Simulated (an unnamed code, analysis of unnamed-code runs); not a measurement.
# CsCaBr3 (Pm-3m), nudged elastic band: V_Br hop (4.0 Å) (q = +1), part 3 of 4

How high is the barrier when Br changes place in CsCaBr3 (Pm-3m)? The case: V_Br hop (4.0 Å), charge +1, in a cell of 40 host atoms with 1 Br taken out.

unnamed code; plane-wave PAW DFT, PBEsol; nudged elastic band between two relaxed defect structures at fixed charge in a uniform background.

So far: Starting point; Relaxation of the start point, charge +1; Relaxation of the end point, charge +1.

**4. Nudged elastic band, charge +1**

3 movable images are laid between the ends on a pair-potential path, which keeps atoms from colliding in the first guess. Each image feels the true force across the path and a spring force along it. The highest image is set to climb to the top of the path.

This step: plane-wave PAW DFT, PBEsol; nudged elastic band between two relaxed defect structures at fixed charge in a uniform background.

Contents of qp1_c40k1s.neb/input.yaml:

```yaml
crystal:
  lattice:
    - [11.27549481, 0.0, 0.0]
    - [0.0, 11.27549481, 0.0]
    - [0.0, 0.0, 11.27549481]
  atoms:
    - { symbol: Cs, position: [-0.02039326, -0.00057072, -0.02330613] }
    - { symbol: Ca, position: [0.2457688, 0.23284354, 0.24734252] }
    - { symbol: Br, position: [0.18141226, -0.00016894, 0.22027756] }
    - { symbol: Br, position: [0.00563871, 0.30787954, 0.25451718] }
    - { symbol: Br, position: [0.25569781, 0.29921229, 0.00661239] }
    - { symbol: Cs, position: [-0.00187201, -0.00020019, 0.50983978] }
    - { symbol: Ca, position: [0.25274407, 0.25119567, 0.7540991] }
    - { symbol: Br, position: [0.25624839, 3.377e-05, 0.78455865] }
    - { symbol: Br, position: [0.00252406, 0.24478957, 0.75054807] }
    - { symbol: Br, position: [0.25325312, 0.23513102, 0.49739282] }
    - { symbol: Cs, position: [-0.00834961, 0.50013103, -0.01293065] }
    - { symbol: Ca, position: [0.24591295, 0.76688415, 0.2472495] }
    - { symbol: Br, position: [0.00572039, 0.69214453, 0.25615144] }
    - { symbol: Br, position: [0.25378045, 0.70152972, 0.00616286] }
    - { symbol: Cs, position: [-0.01180029, 0.49907892, 0.51800823] }
    - { symbol: Ca, position: [0.25278502, 0.74876254, 0.75375479] }
    - { symbol: Br, position: [0.24915312, 0.49993858, 0.71975134] }
    - { symbol: Br, position: [0.00258832, 0.75514522, 0.7486824] }
    - { symbol: Br, position: [0.255821, 0.76514911, 0.49726325] }
    - { symbol: Cs, position: [0.51743909, 7.19e-06, -0.00557567] }
    - { symbol: Ca, position: [0.75337074, 0.25166652, 0.25071536] }
    - { symbol: Br, position: [0.79045338, -0.00022877, 0.25096636] }
    - { symbol: Br, position: [0.49668938, 0.2169655, 0.24914408] }
    - { symbol: Br, position: [0.75345316, 0.24821669, 0.00038347] }
    - { symbol: Cs, position: [0.50968187, -0.00018226, 0.50797926] }
    - { symbol: Ca, position: [0.7523938, 0.24929763, 0.75014274] }
    - { symbol: Br, position: [0.74604594, -0.00012712, 0.74590498] }
    - { symbol: Br, position: [0.50264115, 0.25262003, 0.75210285] }
    - { symbol: Br, position: [0.75195717, 0.25100493, 0.50053585] }
    - { symbol: Cs, position: [0.5157704, 0.50072914, -0.01749388] }
    - { symbol: Ca, position: [0.75351775, 0.7478005, 0.25070177] }
    - { symbol: Br, position: [0.70367638, 0.49971314, 0.24994028] }
    - { symbol: Br, position: [0.4969168, 0.78254126, 0.24707233] }
    - { symbol: Br, position: [0.75574721, 0.75123441, 0.00030852] }
    - { symbol: Cs, position: [0.51669008, 0.49993221, 0.52163616] }
    - { symbol: Ca, position: [0.75246278, 0.75047799, 0.74999202] }
    - { symbol: Br, position: [0.75497871, 0.49990235, 0.75169376] }
    - { symbol: Br, position: [0.50271917, 0.74728819, 0.75338973] }
    - { symbol: Br, position: [0.74938131, 0.74858011, 0.50045373] }
total_charge: 1
basis:
  ecutwfc: 420
  xc_grid: 2
hamiltonian:
  xc: pbesol
kpoints:
  mp_grid: { grid: [1, 1, 1], shift: [0.25, 0.25, 0.25] }
scf:
  occupations: { method: fixed }
  max_iter: 120
output:
  forces: true
neb:
  images: 3
  f_tol: 0.04
  climbing: true
  initial_path: idpp
  max_iterations: 45
  order_check: false
  final_atoms:
    - { symbol: Cs, position: [0.00318131, -0.00561174, -0.0168564] }
    - { symbol: Ca, position: [0.26930423, 0.24326152, 0.251599] }
    - { symbol: Br, position: [0.19215409, 0.00278387, 0.25247051] }
    - { symbol: Br, position: [0.29144687, 0.49391268, 0.24751361] }
    - { symbol: Br, position: [0.23728498, 0.24940136, 0.00488996] }
[... 4 atom lines left out ...]
    - { symbol: Br, position: [0.21945909, 0.2575104, 0.4948309] }
    - { symbol: Cs, position: [0.0024214, 0.51074899, -0.02067451] }
    - { symbol: Ca, position: [0.24936112, 0.75082416, 0.25114652] }
    - { symbol: Br, position: [0.00216702, 0.69462419, 0.25161555] }
    - { symbol: Br, position: [0.25184672, 0.75440293, 0.00111836] }
    - { symbol: Cs, position: [0.00098434, 0.51166552, 0.5229541] }
[... 5 atom lines left out ...]
    - { symbol: Ca, position: [0.73485389, 0.2430366, 0.25206725] }
[... 1 atom line left out ...]
    - { symbol: Br, position: [0.5019707, 0.17146273, 0.25693015] }
[... 15 atom lines left out ...]
    - { symbol: Br, position: [0.7513875, 0.75517492, 0.50141839] }
```

Launch:

```
> dft run input.yaml --threads 8 --pin off --max-ram 14131MiB --backend cpu --events-out ev --progress --plain --runs-dir out
```

Numbers of over 12 decimals in the logs are rounded to 6 here.

Log:

```text
[...]
Warning: neb: disabling space-group detection — the band's intermediate images generally break the endpoint symmetry, so the full k-mesh is solved, and no spatial operation symmetrises the density, except that a semilocal band can use its path's symmetry [...]
[...]
parallel-image band execution: 3 concurrent image workers
NEB image 0
Crystal: 39 atoms, lattice volume = 1433.530 Å³
Basis set: ecut = 420 eV, 28113 PW (Γ), exchange–correlation on 160×160×160 points (8 copies of the dense FFT grid, shifted against one another)
Bands: 195, of which v1, the nominal top of the filled ones, is band 156 counted from 1 (155 counted from 0)
Symmetry: 1 space group operations
k-points: 1
[...]
SCF iter   1: F=—  HF=-122056.823653 eV  |F-HF|=—  |Δ(HF+E_count)|=         —  Δρ=1.98e-3  dr2=1.05e-1  ethr=1.77e-3  ⟨swp⟩=22.0  Hψ=1426  notcnv=0  defer=35
[...]
SCF iter   7: F=-122056.796260 eV  HF=-122056.796260 eV  |F-HF|=7.68e-8  |Δ(HF+E_count)|=   1.59e-6  Δρ=1.70e-6  dr2=5.95e-8  ethr=3.21e-11  ⟨swp⟩=5.0  Hψ=756  notcnv=0
SCF 1 converged in 7 iterations: F = -122056.796260 eV  dr2 = 5.95e-8
[...]
NSCF: frozen V_eff on 1 k-points
NEB image 4
SCF iter   1: F=—  HF=-122056.834425 eV  |F-HF|=—  |Δ(HF+E_count)|=         —  Δρ=1.93e-3  dr2=9.29e-2  ethr=1.77e-3  ⟨swp⟩=14.0  Hψ=1111  notcnv=0  defer=38
[...]
SCF iter   8: F=-122056.793335 eV  HF=-122056.793335 eV  |F-HF|=1.50e-8  |Δ(HF+E_count)|=   2.57e-7  Δρ=7.25e-7  dr2=1.34e-8  ethr=3.21e-11  ⟨swp⟩=5.0  Hψ=663  notcnv=0
SCF 2 converged in 8 iterations: F = -122056.793335 eV  dr2 = 1.34e-8
[...]
NEB end point (image 0): max|allowed force component| = 1.051e-2 eV/Å (the criterion of neb.relax_end_points is 1.000e-2)
NEB end point (image 4): max|allowed force component| = 1.172e-2 eV/Å (the criterion of neb.relax_end_points is 1.000e-2)
NEB image 1
SCF iter   1: F=—  HF=-122056.388489 eV  |F-HF|=—  |Δ(HF+E_count)|=         —  Δρ=1.87e-3  dr2=8.34e-2  ethr=1.77e-3  ⟨swp⟩=20.0  Hψ=1249  notcnv=0  defer=38
[...]
SCF iter   8: F=-122056.361423 eV  HF=-122056.361423 eV  |F-HF|=3.94e-8  |Δ(HF+E_count)|=   8.10e-7  Δρ=9.53e-7  dr2=2.54e-8  ethr=3.21e-11  ⟨swp⟩=5.0  Hψ=720  notcnv=0
SCF 3 converged in 8 iterations: F = -122056.361423 eV  dr2 = 2.54e-8
NEB image 2
SCF iter   1: F=—  HF=-122056.164582 eV  |F-HF|=—  |Δ(HF+E_count)|=         —  Δρ=1.88e-3  dr2=8.67e-2  ethr=1.77e-3  ⟨swp⟩=21.0  Hψ=1256  notcnv=0  defer=38
[...]
SCF iter   8: F=-122056.133900 eV  HF=-122056.133900 eV  |F-HF|=2.76e-8  |Δ(HF+E_count)|=   5.68e-7  Δρ=9.35e-7  dr2=2.35e-8  ethr=3.21e-11  ⟨swp⟩=5.0  Hψ=720  notcnv=0
SCF 4 converged in 8 iterations: F = -122056.133900 eV  dr2 = 2.35e-8
NEB image 3
SCF iter   1: F=—  HF=-122056.486181 eV  |F-HF|=—  |Δ(HF+E_count)|=         —  Δρ=1.99e-3  dr2=1.09e-1  ethr=1.77e-3  ⟨swp⟩=24.0  Hψ=1582  notcnv=0  defer=37
[...]
SCF iter   8: F=-122056.454364 eV  HF=-122056.454364 eV  |F-HF|=1.20e-8  |Δ(HF+E_count)|=   2.61e-7  Δρ=5.37e-7  dr2=8.54e-9  ethr=3.21e-11  ⟨swp⟩=5.0  Hψ=648  notcnv=0
SCF 5 converged in 8 iterations: F = -122056.454364 eV  dr2 = 8.54e-9
NEB iter   1: max|band force component| = 7.153e-1 eV/Å  barrier→ = 0.6624 eV  barrier← = 0.6594 eV  Δτ_max = 0.1994 Å  (39 SCF iters)
NEB image 1
[...]
SCF iter   7: F=-122056.494070 eV  HF=-122056.494070 eV  |F-HF|=2.10e-8  |Δ(HF+E_count)|=   4.06e-7  Δρ=9.50e-7  dr2=2.93e-8  ethr=3.21e-11  ⟨swp⟩=5.0  Hψ=656  notcnv=0
SCF 6 converged in 7 iterations: F = -122056.494070 eV  dr2 = 2.93e-8
NEB image 2
[...]
SCF iter   7: F=-122056.360041 eV  HF=-122056.360041 eV  |F-HF|=3.71e-8  |Δ(HF+E_count)|=   7.02e-7  Δρ=1.24e-6  dr2=5.35e-8  ethr=3.21e-11  ⟨swp⟩=5.0  Hψ=707  notcnv=0
SCF 7 converged in 7 iterations: F = -122056.360041 eV  dr2 = 5.35e-8
NEB image 3
[...]
SCF iter   7: F=-122056.648960 eV  HF=-122056.648960 eV  |F-HF|=3.17e-8  |Δ(HF+E_count)|=   7.64e-7  Δρ=1.30e-6  dr2=5.81e-8  ethr=3.21e-11  ⟨swp⟩=5.0  Hψ=724  notcnv=0
SCF 8 converged in 7 iterations: F = -122056.648960 eV  dr2 = 5.81e-8
NEB iter   2: max|band force component| = 1.913e-1 eV/Å  barrier→ = 0.4362 eV  barrier← = 0.4333 eV  CI = image 2  Δτ_max = 0.1995 Å  (21 SCF iters)
NEB image 1
[...]
SCF iter   7: F=-122056.569231 eV  HF=-122056.569231 eV  |F-HF|=2.38e-8  |Δ(HF+E_count)|=   3.40e-7  Δρ=7.15e-7  dr2=1.59e-8  ethr=3.21e-11  ⟨swp⟩=4.0  Hψ=605  notcnv=0
SCF 9 converged in 7 iterations: F = -122056.569231 eV  dr2 = 1.59e-8
NEB image 2
[...]
SCF iter   7: F=-122056.387696 eV  HF=-122056.387696 eV  |F-HF|=5.55e-8  |Δ(HF+E_count)|=   7.90e-7  Δρ=1.11e-6  dr2=4.34e-8  ethr=3.21e-11  ⟨swp⟩=5.0  Hψ=752  notcnv=0
SCF 10 converged in 7 iterations: F = -122056.387696 eV  dr2 = 4.34e-8
NEB image 3
[...]
SCF iter   7: F=-122056.674160 eV  HF=-122056.674160 eV  |F-HF|=1.46e-8  |Δ(HF+E_count)|=   2.74e-7  Δρ=7.98e-7  dr2=2.05e-8  ethr=3.21e-11  ⟨swp⟩=4.0  Hψ=627  notcnv=0
SCF 11 converged in 7 iterations: F = -122056.674160 eV  dr2 = 2.05e-8
NEB iter   3: max|band force component| = 1.053e-1 eV/Å  barrier→ = 0.4086 eV  barrier← = 0.4056 eV  CI = image 2  Δτ_max = 0.1092 Å  (21 SCF iters)
[... from here on, the SCF cycles and remarks between the steps are left out ...]
NEB iter   4: max|band force component| = 5.754e-2 eV/Å  barrier→ = 0.3886 eV  barrier← = 0.3856 eV  CI = image 2  Δτ_max = 0.0641 Å  (19 SCF iters)
NEB iter   5: max|band force component| = 4.861e-2 eV/Å  barrier→ = 0.3805 eV  barrier← = 0.3775 eV  CI = image 2  Δτ_max = 0.0585 Å  (18 SCF iters)
NEB iter   6: max|band force component| = 3.669e-2 eV/Å  barrier→ = 0.3774 eV  barrier← = 0.3745 eV  CI = image 2  Δτ_max = 0.0581 Å  (18 SCF iters)
NEB iter   7: max|band force component| = 7.312e-2 eV/Å  barrier→ = 0.3750 eV  barrier← = 0.3721 eV  CI = image 2  Δτ_max = 0.0292 Å  (6 SCF iters)
NEB iter   8: max|band force component| = 2.822e-2 eV/Å  barrier→ = 0.3728 eV  barrier← = 0.3698 eV  CI = image 2  Δτ_max = 0.0582 Å  (17 SCF iters)
NEB iter   9: max|band force component| = 5.486e-2 eV/Å  barrier→ = 0.3686 eV  barrier← = 0.3657 eV  CI = image 2  Δτ_max = 0.0583 Å  (6 SCF iters)
NEB iter  10: max|band force component| = 4.972e-2 eV/Å  barrier→ = 0.3643 eV  barrier← = 0.3614 eV  CI = image 2  Δτ_max = 0.0582 Å  (18 SCF iters)
NEB iter  11: max|band force component| = 4.615e-2 eV/Å  barrier→ = 0.3602 eV  barrier← = 0.3573 eV  CI = image 2  Δτ_max = 0.0583 Å  (18 SCF iters)
NEB iter  12: max|band force component| = 4.508e-2 eV/Å  barrier→ = 0.3565 eV  barrier← = 0.3536 eV  CI = image 2  Δτ_max = 0.0583 Å  (18 SCF iters)
NEB iter  13: max|band force component| = 3.254e-2 eV/Å  barrier→ = 0.3532 eV  barrier← = 0.3503 eV  CI = image 2  Δτ_max = 0.0582 Å  (18 SCF iters)
NEB iter  14: max|band force component| = 8.676e-2 eV/Å  barrier→ = 0.3505 eV  barrier← = 0.3475 eV  CI = image 2  Δτ_max = 0.1165 Å  (6 SCF iters)
NEB iter  15: max|band force component| = 3.126e-2 eV/Å  barrier→ = 0.3479 eV  barrier← = 0.3449 eV  CI = image 2  Δτ_max = 0.0645 Å  (18 SCF iters)
NEB iter  16: max|band force component| = 1.025e-1 eV/Å  barrier→ = 0.3460 eV  barrier← = 0.3431 eV  CI = image 2  Δτ_max = 0.1234 Å  (6 SCF iters)
NEB iter  17: max|band force component| = 2.165e-2 eV/Å  barrier→ = 0.3451 eV  barrier← = 0.3422 eV  CI = image 2  Δτ_max = 0.0388 Å  (18 SCF iters)
NEB iter  18: max|band force component| = 1.201e-1 eV/Å  barrier→ = 0.3446 eV  barrier← = 0.3417 eV  CI = image 2  Δτ_max = 0.1996 Å  (6 SCF iters)
NEB iter  19: max|band force component| = 3.253e-2 eV/Å  barrier→ = 0.3441 eV  barrier← = 0.3411 eV  CI = image 2  Δτ_max = 0.0169 Å  (18 SCF iters)
NEB iter  20: max|band force component| = 4.445e-2 eV/Å  barrier→ = 0.3438 eV  barrier← = 0.3409 eV  CI = image 2  Δτ_max = 0.0381 Å  (5 SCF iters)
NEB image 1
[...]
SCF iter   5: F=-122056.719774 eV  HF=-122056.719774 eV  |F-HF|=7.68e-8  |Δ(HF+E_count)|=   4.70e-7  Δρ=1.78e-6  dr2=6.34e-8  ethr=3.21e-11  ⟨swp⟩=5.0  Hψ=751  notcnv=0
SCF 51 converged in 5 iterations: F = -122056.719774 eV  dr2 = 6.34e-8
NEB image 2
[...]
SCF iter   5: F=-122056.452748 eV  HF=-122056.452748 eV  |F-HF|=4.52e-8  |Δ(HF+E_count)|=   1.96e-7  Δρ=1.32e-6  dr2=3.00e-8  ethr=3.21e-11  ⟨swp⟩=5.0  Hψ=660  notcnv=0
SCF 52 converged in 5 iterations: F = -122056.452748 eV  dr2 = 3.00e-8
NEB image 3
[...]
SCF iter   6: F=-122056.763361 eV  HF=-122056.763361 eV  |F-HF|=3.01e-8  |Δ(HF+E_count)|=   4.13e-7  Δρ=7.66e-7  dr2=1.69e-8  ethr=3.21e-11  ⟨swp⟩=5.0  Hψ=633  notcnv=0
SCF 53 converged in 6 iterations: F = -122056.763361 eV  dr2 = 1.69e-8
NEB image 1
[...]
NEB image 3
[...]
NEB image 2
[...]
the band table was solved once a step of the walk had ended and its energy, with any forces and stress, was formed, with the checks that follow a solve (1073 applications of the Hamiltonian). They found nothing against the state; [...]
NEB iter  21: max|band force component| = 2.128e-2 eV/Å  barrier→ = 0.3435 eV  barrier← = 0.3406 eV  CI = image 2  Δτ_max = 0.0000 Å  (16 SCF iters)
SCF converged after 5 iterations
Free energy (F): -122056.452748 eV
[...]
Internal energy: -122056.452748 eV  (E = F + TS)
E sigma→0 (E₀):  -122056.452748 eV
Fermi energy:    2.208735 eV
[...]
--- Forces (eV/Å), atoms counted from 1 ---
  atom   1  Cs     0.00072357     0.00038478    -0.00030163
  atom   2  Ca    -0.00199722     0.00158437    -0.00019803
  atom   3  Br     0.00109256     0.00197759     0.00021312
  atom   4  Br    -0.00073003     0.00425312     0.00703758
  atom   5  Br     0.00044459    -0.00198379    -0.00217028
  [... 4 atoms left out ...]
  atom  10  Br     0.00091775     0.00138257    -0.00100491
  atom  11  Cs     0.00043111    -0.00105019     0.00013522
  [... 1 atom left out ...]
  atom  13  Br    -0.00128382    -0.00190421     0.00313836
  [... 1 atom left out ...]
  atom  15  Cs     0.00226484    -0.00369542    -0.00477673
  [... 5 atoms left out ...]
  atom  21  Ca     0.00081947    -0.00028976    -0.00025400
  [... 1 atom left out ...]
  atom  23  Br    -0.00048685    -0.00183095    -0.00220039
  [... 16 atoms left out ...]
  max |Σ_I F_I| component: 7.04e-5 eV/Å
--- Band table (eV) ---
[...]
this run last wrote the band of iteration 21 to <dir>; this run last wrote the band within `neb.f_tol` of iteration 19 to <dir>
--- NEB band (5 images, 21 band iterations, 330 SCF iterations) ---
  forward barrier  = 0.343511 eV
  backward barrier = 0.340587 eV
  climbing image's point = of an order that was not read
  energies are F+E_penalty+E_count in eV, relative to image 0
  image     s (Å)  Δ vs image 0  max|band force component| (eV/Å)
      0    0.0000      0.000000                                 —
      1    1.3320      0.076486                          1.105e-2
  *   2    2.6639      0.343511                          6.689e-3
      3    4.5748      0.032899                          2.128e-2
      4    6.4857      0.002924                                 —
  climbing-image geometry (image 2):
  cell:  # Å, volume = 1433.5301 Å³
    - [11.27549481, 0.0, 0.0]
    - [0.0, 11.27549481, 0.0]
    - [0.0, 0.0, 11.27549481]
  atoms:
    - { symbol: Cs, position: [-0.012915, -0.015979, -0.016996] }
    - { symbol: Ca, position: [0.261404, 0.237559, 0.253867] }
    - { symbol: Br, position: [0.200617, 0.000527, 0.223337] }
    - { symbol: Br, position: [0.096627, 0.413439, 0.246400] }
    - { symbol: Br, position: [0.308088, 0.257695, 0.005961] }
    - { symbol: Cs, position: [-0.002121, -0.018669, 0.503695] }
    - { symbol: Ca, position: [0.258785, 0.242416, 0.754526] }
    - { symbol: Br, position: [0.258067, -0.009316, 0.776340] }
    - { symbol: Br, position: [0.009155, 0.247422, 0.789979] }
    - { symbol: Br, position: [0.227269, 0.211407, 0.503621] }
    - { symbol: Cs, position: [-0.016727, 0.513582, -0.019004] }
    - { symbol: Ca, position: [0.239238, 0.757858, 0.246023] }
    - { symbol: Br, position: [-0.006963, 0.734875, 0.252557] }
    - { symbol: Br, position: [0.249930, 0.703170, 0.003811] }
    - { symbol: Cs, position: [-0.001110, 0.512936, 0.520358] }
    - { symbol: Ca, position: [0.251747, 0.741356, 0.752643] }
    - { symbol: Br, position: [0.255766, 0.492358, 0.729408] }
    - { symbol: Br, position: [0.001102, 0.752304, 0.749054] }
    - { symbol: Br, position: [0.251015, 0.746119, 0.496105] }
    - { symbol: Cs, position: [0.511510, -0.000633, -0.009086] }
    - { symbol: Ca, position: [0.744823, 0.257854, 0.254624] }
    - { symbol: Br, position: [0.779405, 0.009668, 0.243563] }
    - { symbol: Br, position: [0.503847, 0.244387, 0.305706] }
    - { symbol: Br, position: [0.739069, 0.254560, 0.003132] }
    - { symbol: Cs, position: [0.492820, -0.009528, 0.517074] }
    - { symbol: Ca, position: [0.761444, 0.249779, 0.746847] }
    - { symbol: Br, position: [0.750170, 0.000873, 0.747709] }
    - { symbol: Br, position: [0.510762, 0.250161, 0.718930] }
    - { symbol: Br, position: [0.809963, 0.252596, 0.496151] }
    - { symbol: Cs, position: [0.515785, 0.502090, -0.023527] }
    - { symbol: Ca, position: [0.743578, 0.757176, 0.248526] }
    - { symbol: Br, position: [0.724534, 0.505379, 0.247654] }
    - { symbol: Br, position: [0.490087, 0.774746, 0.248149] }
    - { symbol: Br, position: [0.746504, 0.752645, -0.002445] }
    - { symbol: Cs, position: [0.515244, 0.508375, 0.514200] }
    - { symbol: Ca, position: [0.750168, 0.751857, 0.747441] }
    - { symbol: Br, position: [0.753297, 0.500946, 0.744165] }
    - { symbol: Br, position: [0.501030, 0.746807, 0.750549] }
    - { symbol: Br, position: [0.743354, 0.755753, 0.498470] }
```

The job ended after 10 min (8 threads of Arm Neoverse N1, shared host; peak memory 4.7 GiB; 63 min of CPU time).

The path, image by image:

```tsv
image	path (Å)	energy (eV)	Br4: x, y, z (Å)
0	0.000	0.0000	0.064, 3.471, 2.870
1	1.332	0.0765	0.270, 3.791, 2.727
2	2.664	0.3435	1.090, 4.662, 2.778
3	4.575	0.0329	2.569, 5.503, 3.026
4	6.486	0.0029	3.286, 5.569, 2.791
```

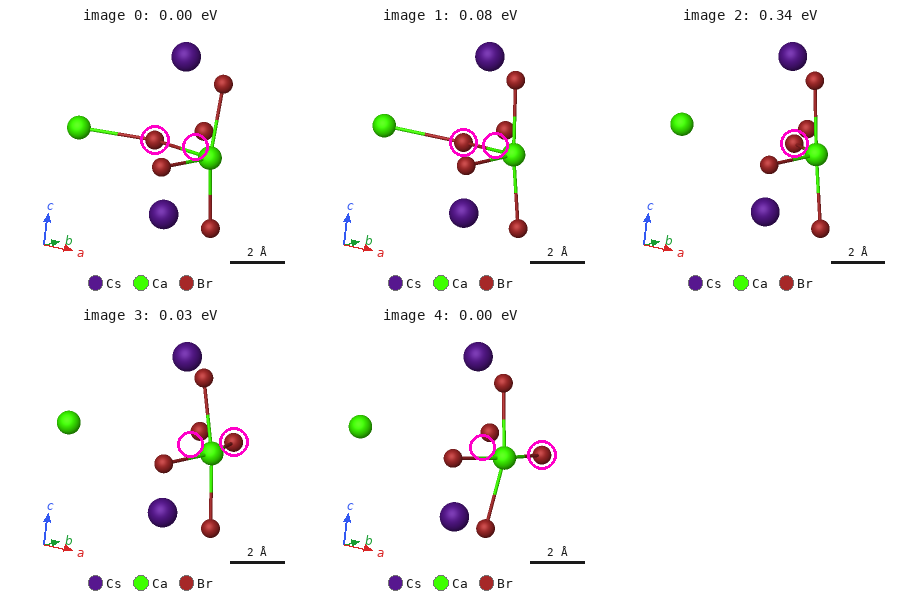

Images along the path; Br4 is ringed. A ring with no atom in it marks the middle of the ideal hop. Bonds to atoms that aren't drawn are left out.

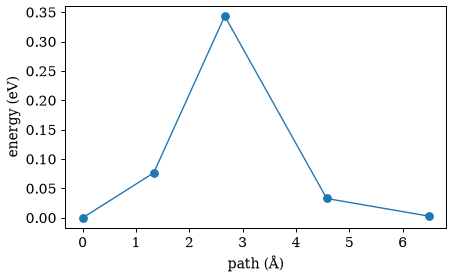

Energy along the path.

Read from the output:

```
free energy      : -122056.4527 eV
barrier forward  : 0.3435 eV
barrier backward : 0.3406 eV
end less start   : 0.002924 eV
hop length       : 3.846 Å
```

Track of the atom that was set to move:

```tsv
image	x (Å)	y (Å)	z (Å)	nearest neighbour	distance (Å)
0	0.064	3.471	2.87	Ca	2.838
1	0.27	3.791	2.727	Ca	2.831
2	1.09	4.662	2.778	Ca	2.719
3	2.569	5.503	3.026	Ca	2.809
4	3.286	5.569	2.791	Ca	2.838
```

The band met its tolerance of 0.04 eV/Å after 21 iterations, with image 2 on top (the start counts as 0). Br4, which moves farthest between the ends, has 2 Ca at 2.84 to 2.91 Å nearest at the start and 1 Ca at 2.72 Å at the top.

[end of part 3 of 4]

[Logs are printed without paths, hosts, clocks, repeated set-up lines and the standing remarks that a program may print on its own settings, such as how far it seeks lower states.]

[Hosts, paths, dates, database ids (printed as entryN), source tags and the programs' standing remarks are cut or masked in the printed files.]
